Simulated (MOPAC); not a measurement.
**C2H6 (ethane): PM3**

Wanted: a structure relaxation of C2H6 (ethane). 

Program for the calculation: MOPAC 23.2.5.

11 further runs of the same task are left out: 11 set aside as unsound or not needed.

**Measured values to compare with.**

Active Thermochemical Tables quotes, for the gas at 298.15 K: heat of formation -20 kcal/mol.

The results are compared with them further down.

**1. The system as given**

The species is C2H6 (8 atoms), meant as a singlet with charge 0. SMILES: `CC`. All atoms were displaced at random from a relaxed shape. The run starts from this shape.

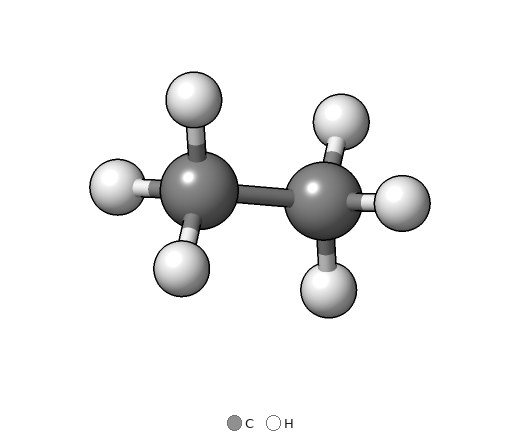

Viewed from a chosen angle; carbon grey, hydrogen white.

**2. A structure relaxation at PM3**

Contents of calc.mop:

```
PM3 MULLIK EF BONDS GNORM=0.05 CYCLES=300 DISP AUX(PRECISION=6) THREADS=1
optimise of C2H6

C     -0.328844 +1     0.147482 +1    -0.672739 +1
C      0.308831 +1    -0.147541 +1     0.656483 +1
H      0.069914 +1    -0.529503 +1    -1.436687 +1
H     -1.419252 +1    -0.016290 +1    -0.638076 +1
H     -0.153064 +1     1.168530 +1    -1.019584 +1
H     -0.066637 +1     0.525246 +1     1.449761 +1
H      1.404983 +1     0.037313 +1     0.621501 +1
H      0.150169 +1    -1.174616 +1     1.001887 +1
```

Started as:

```console
$ mopac calc.mop
```

calc.out:

```text
MOPAC v23.2.5
PM3 CALCULATION RESULTS
[...]
 *  GNORM      - EXIT WHEN GRADIENT NORM DROPS BELOW 0.050
[...]
           Empirical Formula: C2 H6  =     8 atoms
      MOLECULAR POINT GROUP   :   Ci
[...]
 CYCLE:     1 TIME:   0.000 TIME LEFT:  2.00D  GRAD.:    27.087 HEAT: -17.81976
[...]
 CYCLE:    14 TIME:   0.000 TIME LEFT:  2.00D  GRAD.:     0.044 HEAT: -18.15951
[...]
     SCF FIELD WAS ACHIEVED
[...]
                              SUM =        -18.15951 KCAL/MOL = FINAL HEAT OF FORMATION
          TOTAL ENERGY            =       -330.06435 EV
          ELECTRONIC ENERGY       =       -922.74615 EV
          CORE-CORE REPULSION     =        592.68180 EV
          COSMO AREA              =         75.63 SQUARE ANGSTROMS
          COSMO VOLUME            =         57.20 CUBIC ANGSTROMS
          GRADIENT NORM           =          0.04391          =       0.01552 PER ATOM
          IONIZATION POTENTIAL    =         11.975778 EV
          HOMO LUMO ENERGIES (EV) =        -11.976  3.892
          NO. OF FILLED LEVELS    =          7
          MOLECULAR WEIGHT        =         30.0694         POINT GROUP:  D3d
[...]
                             CARTESIAN COORDINATES
   1    C       -0.328517178     0.136735068    -0.672053650
   2    C        0.315629433    -0.135154620     0.660095045
   3    H        0.063865803    -0.526175042    -1.454138144
   4    H       -1.415388431    -0.012875936    -0.634043085
   5    H       -0.153635191     1.168761361    -1.002873237
   6    H       -0.080670680     0.524335131     1.443146151
   7    H        1.401791953     0.019742135     0.623381323
   8    H        0.145552596    -1.168767152     0.988494043
           Empirical Formula: C2 H6  =     8 atoms
      MOLECULAR POINT GROUP   :   D3d
[...]
              NET ATOMIC CHARGES AND DIPOLE CONTRIBUTIONS
  ATOM NO.   TYPE          CHARGE      No. of ELECS.   s-Pop       p-Pop
    1          C          -0.105428        4.1054     1.13415     2.97128
    2          C          -0.105420        4.1054     1.13415     2.97127
    3          H           0.035135        0.9649     0.96486
    4          H           0.035151        0.9648     0.96485
    5          H           0.035133        0.9649     0.96487
    6          H           0.035145        0.9649     0.96485
    7          H           0.035133        0.9649     0.96487
    8          H           0.035151        0.9648     0.96485
 DIPOLE           X         Y         Z       TOTAL
 POINT-CHG.    -0.000    -0.000     0.000     0.000
 HYBRID         0.000     0.000    -0.000     0.000
 SUM            0.000     0.000     0.000     0.000
[...]
 * JOB ENDED NORMALLY *
[...]
```

Run time: 0.06 s. Hardware: 1 thread of Arm Neoverse N1, shared host.

Step by step:

```csv
step,energy from the first frame kept (eV),largest force (eV/Å)
0,0.0000,0.8701
1,-0.0086,0.4363
2,-0.0125,0.2597
3,-0.0134,0.2167
4,-0.0142,0.1237
5,-0.0143,0.0968
6,-0.0145,0.0623
7,-0.0145,0.0828
8,-0.0147,0.0230
9,-0.0147,0.0176
10,-0.0147,0.0155
11,-0.0147,0.0037
12,-0.0147,0.0021
13,-0.0147,0.0010
```

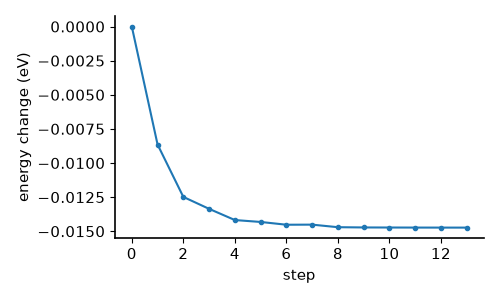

Energy along the run.

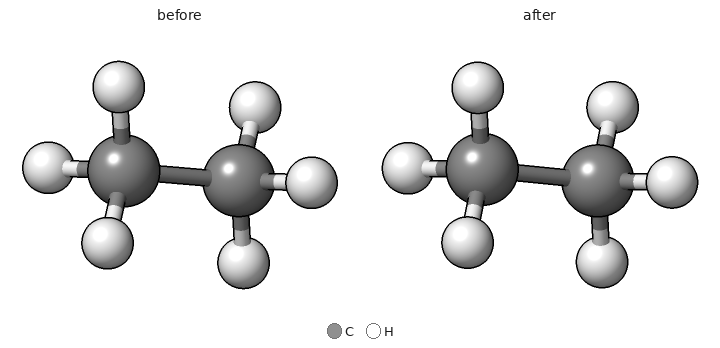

Before and after, at one scale.

After the run. Bond lengths: C1–C2 1.504 Å, C1–H3 1.098 Å, C1–H4 1.098 Å, C1–H5 1.098 Å, C2–H6 1.098 Å, C2–H7 1.098 Å, C2–H8 1.098 Å. Some angles: C1–C2–H6 111.6°, C1–C2–H7 111.6°, C1–C2–H8 111.6°, C2–C1–H3 111.6°, C2–C1–H4 111.6°, C2–C1–H5 111.6°, H6–C2–H7 107.2°, H6–C2–H8 107.2°, H7–C2–H8 107.2°, H3–C1–H4 107.2°.

**3. Results**

At PM3:

| quantity | value |
| --- | --- |
| total energy at the end | -12.12964 Eh |
| dipole moment | 0.00 D |
| HOMO energy | -11.98 eV |
| LUMO energy | 3.89 eV |
| HOMO–LUMO gap | 15.87 eV |
| heat of formation | -18.2 kcal/mol |

In words: At the final geometry: Bond lengths: C1–C2 1.504 Å, C1–H3 1.098 Å, C1–H4 1.098 Å, C1–H5 1.098 Å, C2–H6 1.098 Å, C2–H7 1.098 Å, C2–H8 1.098 Å. Some angles: C1–C2–H6 111.6°, C1–C2–H7 111.6°, C1–C2–H8 111.6°, C2–C1–H3 111.6°, C2–C1–H4 111.6°, C2–C1–H5 111.6°, H6–C2–H7 107.2°, H6–C2–H8 107.2°, H7–C2–H8 107.2°, H3–C1–H4 107.2°. The optimisation took 13 steps and changed the energy by -0.015 eV. The measured heat of formation at 298 K is -20.0 kcal/mol (Active Thermochemical Tables); the method is off by +1.9 kcal/mol.
